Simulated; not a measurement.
**Single-point calculation of C3H3F3**

- system: C3H3F3, SMILES FC=CC(F)F
- method: RKS PBE0-D4/def2-TZVPP

The geometry comes from this level: PBE0-D4/def2-TZVP.

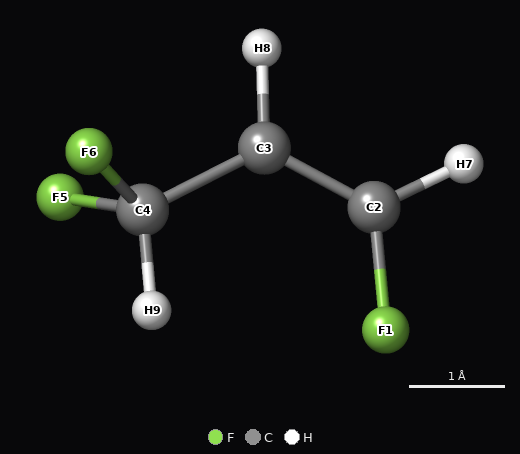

**Figure 1.** The input geometry (ball-and-stick view, seen at a tilt; atoms are numbered from 1 in the order of the input). Bond lengths as drawn: C–C 1.32 to 1.48 Å, C–F 1.33 to 1.36 Å and C–H 1.08 to 1.09 Å.

Results in brief

```tsv
quantity	value
outcome	converged
total energy	−11303.0901 eV
mean-field energy	−11302.9700 eV
dispersion energy	−0.1201 eV
SCF solution under orbital rotations	stable
HOMO	−8.36 eV
LUMO	−0.50 eV
hardware	4 threads of AMD EPYC, 23 GiB of memory available, shared host
wall time	1.7 s (CPU time 6 s)
peak memory	0.49 GiB
```

The input
```yaml
crystal:
  periodic: [false, false, false]
  atoms:
    - {symbol: F, position_ang: [-1.342730, -0.894155, 1.309794]}
    - {symbol: C, position_ang: [-0.079439, -0.469590, 1.318138]}
    - {symbol: C, position_ang: [0.491681, 0.087762, 0.267146]}
    - {symbol: C, position_ang: [-0.193148, 0.305568, -1.030907]}
    - {symbol: F, position_ang: [0.480472, -0.335779, -2.024021]}
    - {symbol: F, position_ang: [-0.181088, 1.629360, -1.345151]}
    - {symbol: H, position_ang: [0.404808, -0.636436, 2.273054]}
    - {symbol: H, position_ang: [1.522694, 0.409954, 0.344240]}
    - {symbol: H, position_ang: [-1.229250, -0.038982, -1.043293]}
basis:
  gaussian: {orbitals: def2-TZVPP}
hamiltonian: {xc: pbe0, dispersion: d4}
output: {orbitals: {seedname: orbitals}}
```

Launched with:
```bash
dft run in.yaml --threads 4 --pin off --events-out ev --progress --plain --max-ram 10444MiB
```

The program's output
```
Functional definition: PBE0
  name "PBE0"
  cite "Adamo & Barone, J. Chem. Phys. 110, 6158 (1999) doi:10.1063/1.478522"
  cite "Perdew, Burke & Ernzerhof, Phys. Rev. Lett. 77, 3865 (1996) doi:10.1103/PhysRevLett.77.3865"
  parent pbe
  parameter a = 0.25
  parameter kappa = 0.804
  parameter beta = 0.06672455060314922
  exchange = (1 - a)*pbe_x(kappa = kappa, mu = beta*pi^2/3) + a*exact_x
  correlation = pbe_c(beta = beta)
1185 factors; their error is unknown
mean field evaluation 1: about -11298.8216 eV, gradient 4.7e1 eV
mean field evaluation 2: about -11298.2187 eV, gradient 4.8e1 eV
mean field evaluation 4: about -11302.9279 eV, gradient 2.9e0 eV
mean field evaluation 8: about -11302.9696 eV, gradient 5.5e-1 eV
mean field evaluation 16: about -11302.9700 eV, gradient 3.3e-5 eV
mean field -11302.97000449 eV, -415.3764862369 hartree, gradient 3.3e-5 eV, S^2 0.000000; 0 other end points of the search recorded, 0 dependent functions left out
reference -11302.97002705 eV, -415.3764870658 hartree; 24, 24 occupied and 204, 204 virtual orbitals, 1185 factors
Total energy: -11303.09014746 eV, -415.3809014095 hartree
```

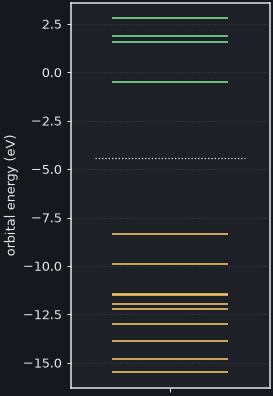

**Figure 2.** Orbital energies near the frontier; the dotted line parts filled from empty levels, and levels within 0.02 eV of each other stand side by side. Highest filled −8.36 eV, lowest empty −0.50 eV, 7.86 eV apart.
